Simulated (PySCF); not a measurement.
**OH (SMILES [OH]): UB3LYP/6-31G(d) (spherical functions)**

What is the vertical electron affinity of OH at UB3LYP/6-31G* (spherical functions)? 

The calculation is run with PySCF 2.14.0.

2 further runs of the same task are left out: 2 set aside as unsound or not needed. Runs told in other sessions of the task aren't counted.

**Experimental background.**

The best established values for the free radical concern the A ²Σ⁺–X ²Π transition. Comb-referenced laser-induced fluorescence on a cold molecular beam puts the v = 0 origin of A at 971954529.2 MHz for ¹⁶OH and at 973940524.8 MHz for ¹⁶OD, the latter with errors of 0.021 and 0.062 MHz [1]. These are origins of an effective Hamiltonian written in N². The stretch is softer in A than in X, so zero-point energy lowers the origin by roughly 280 cm⁻¹ in OH and 200 cm⁻¹ in OD relative to the difference between the potential minima.

For OD, a fit to earlier term values gives 32528.873 cm⁻¹, counted from the lowest X level [2]. This is about 42 cm⁻¹ above the beam value because the zero of energy differs.

The rotational constants of A (v = 0) are 508601.5809 ± 0.0053 MHz for OH and 271124.841 ± 0.013 MHz for OD [1]. For X (v = 0), a global fit from earlier work gives 555661.4693 and 296158.6891 MHz [1], while another set based on earlier data has 18.5504 and 9.8831 cm⁻¹ [2]. The two OH values differ by about 0.016 cm⁻¹, probably through the form of the Hamiltonian. The spin-orbit constant of X in OH, also from earlier data, is −139.0746 cm⁻¹ [2].

Hyperfine constants of A (v = 0) come from fits that join the beam lines to earlier splittings. For the proton, b_F is 772.077 ± 0.026 MHz and c is 161.732 ± 0.068 MHz; for the deuteron they are 118.468 ± 0.020 and 24.863 ± 0.056 MHz, with eQq₀ = 0.277 ± 0.026 MHz [1]. The ratios of H to D, near 6.5, are those expected from the nuclear moments.

The D ²Σ⁻ state was measured by vacuum-ultraviolet Fourier-transform absorption in discharges through water vapour and helium. Counted from the lowest X level, its v = 0 and v = 1 origins are 81798.3457 ± 0.0084 and 84361.745 ± 0.033 cm⁻¹ in OH, and 81904.8700 ± 0.0092 and 83813.5024 ± 0.0059 cm⁻¹ in OD [2]. The vibrational intervals are thus 2563.40 and 1908.63 cm⁻¹. In OD, B is 8.22893 ± 0.00045 cm⁻¹ for v = 0 and 8.0568 ± 0.0059 cm⁻¹ for v = 1 [2].

Matrix values are less direct. The OH stretch lies at 3548.5 cm⁻¹ in irradiated, carbon-doped solid argon at 10 K [4]. A harmonic frequency for the free radical should be roughly 190 cm⁻¹ higher, mostly through anharmonicity, with some 20 cm⁻¹ due to the matrix. In solid neon at 7 K, OH from photolysed trace water shows sharp lines at 308 and 283 nm [3], which match the 0–0 and 1–0 bands of A–X.

The most doubtful value for structural comparison is B = 15.201 ± 0.014 cm⁻¹ for D (v = 0) in OH, a locally perturbed level fitted with higher-order terms [2]. It is about two per cent below what mass scaling from OD gives.

Sources

[1] "Precision spectra of $A\, ^2\Sigma^+,v'=0 \leftarrow X\, ^2\Pi_{3/2},v''=0,J''=3/2$ transitions in $^{16}$OH and $^{16}$OD" (2018, arXiv:1805.10194)
[2] "High-resolution one-photon absorption spectroscopy of the $D\,{}^2\Sigma^- \leftarrow X\,{}^2\Pi$ system of radical OH and OD" (2017, arXiv:1709.02509)
[3] "Can neutral and ionized PAHs be carriers of the UV extinction bump and the diffuse interstellar bands?" (2011, arXiv:1108.2972)
[4] "Laboratory experiments on the low temperature formation of carbonaceous grains in the ISM" (2017, arXiv:1710.08445)

The runs below aren't set against these values.

**1. The system as given**

OH: 2 atoms, total charge 0, spin state doublet. SMILES: `[OH]`. The coordinates come from a GFN2-xTB relaxation.

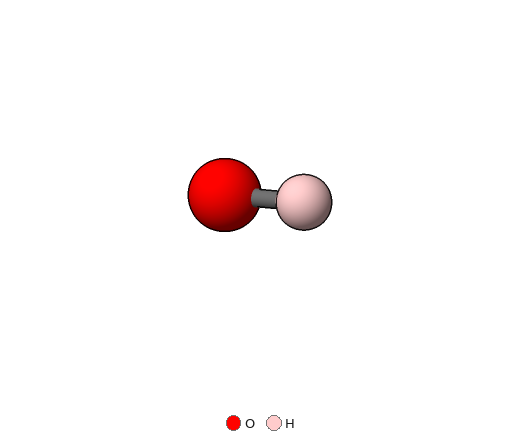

The structure, seen from a chosen angle (oxygen red, hydrogen pink).

**2. The energy at UB3LYP/6-31G(d) (spherical functions)**

Input file run.py:

```python
from pyscf import gto, dft

mol = gto.Mole()
mol.atom = [
    ('O', (0.411770, -0.131830, 0.212430)),
    ('H', (-0.411770, 0.131830, -0.212430)),
]
mol.max_memory = 1860
mol.spin = 1
mol.basis = '6-31g*'
mol.verbose = 4
mol.build()

myscf = dft.UKS(mol)
myscf.xc = 'b3lyp'
myscf.grids.level = 5
myscf.conv_tol = 1e-10
myscf.kernel()
if not myscf.converged:
    myscf = myscf.newton().run(myscf.mo_coeff, myscf.mo_occ)

etot = myscf.e_tot
print(f'total energy: {etot:.8f} hartree')
```

On the command line:

```bash
OMP_NUM_THREADS=1 python run.py
```

The log of the run:

```text
PySCF version 2.14.0

[INPUT] num. atoms = 2
[INPUT] num. electrons = 9
[INPUT] charge = 0
[INPUT] spin (= nelec alpha-beta = 2S) = 1
[INPUT] symmetry False subgroup None
[INPUT] Mole.unit = angstrom
[INPUT] Symbol           X                Y                Z      unit          X                Y                Z       unit  Magmom
[INPUT]  1 O      0.411770000000  -0.131830000000   0.212430000000 AA    0.778132526312  -0.249122595001   0.401434520641 Bohr   0.0
[INPUT]  2 H     -0.411770000000   0.131830000000  -0.212430000000 AA   -0.778132526312   0.249122595001  -0.401434520641 Bohr   0.0

nuclear repulsion = 4.39400761915188
number of shells = 8
number of NR pGTOs = 31
number of NR cGTOs = 16
basis = 6-31g*
ecp = {}

[... 33 lines left out ...]
WARN: beta  nocc = 4  HOMO -0.390657715145986 >= LUMO -0.390657712549074
[... 1 line left out ...]
WARN: HOMO -0.390657712549073 >= LUMO -0.390657712549074
[... 38 lines left out ...]
converged SCF energy = -75.7211952581275  <S^2> = 0.75186835  2S+1 = 2.0018675
total energy: -75.72119526 hartree
```

It took 1.8 s on 1 thread of Arm Neoverse V1, shared host; peak memory 0.17 GiB.

**3. The singlet anion, same level**

Input file run.py:

```python
from pyscf import gto, dft

system = gto.M(
    atom=[
    ('O', (0.411770, -0.131830, 0.212430)),
    ('H', (-0.411770, 0.131830, -0.212430)),
],
    charge=-1,
    spin=0,
    basis='6-31g*',
    verbose=3,
    max_memory=1860,
)

ks = dft.RKS(system)
ks.xc = 'b3lyp'
ks.conv_tol = 1e-10
ks.grids.level = 5
ks.kernel()
if not ks.converged:
    ks = ks.newton().run(ks.mo_coeff, ks.mo_occ)

e_final = ks.e_tot
print('E(%s) = %.9f' % ('B3LYP', e_final))
```

On the command line:

```bash
OMP_NUM_THREADS=1 python run.py
```

The log of the run:

```text
converged SCF energy = -75.7163147131995
E(B3LYP) = -75.716314713
```

It took 1.2 s on 1 thread of Arm Neoverse V1, shared host; peak memory 0.15 GiB.

**4. What came out**

Level: UB3LYP/6-31G* (spherical functions).

```
                                                            quantity         value
                                            doublet OH: total energy  -75.72120 Eh
                                           doublet OH: dipole moment        1.76 D
                      doublet OH: HOMO energy (highest over α and β)      -8.21 eV
                       doublet OH: LUMO energy (lowest over α and β)      -4.17 eV
                                                    doublet OH: ⟨S²⟩         0.752
                                         singlet anion: total energy  -75.71631 Eh
                                          singlet anion: HOMO energy       4.50 eV
                                          singlet anion: LUMO energy      11.46 eV
singlet anion: HOMO–LUMO gap (to an unbound level, set by the basis)       6.96 eV
                   vertical electron affinity (to the singlet anion)     -0.133 eV
```

**Reading.** The anion lies 0.13 eV (3.1 kcal/mol) above the neutral: the electron isn't bound at this level, and such a value depends on the basis. Without diffuse functions anions come out too high. The HOMO (singlet anion) lies at positive energy, 4.50 eV, from the functional's self-interaction, a short basis or an electron that isn't bound; only total energies against the neutral tell.
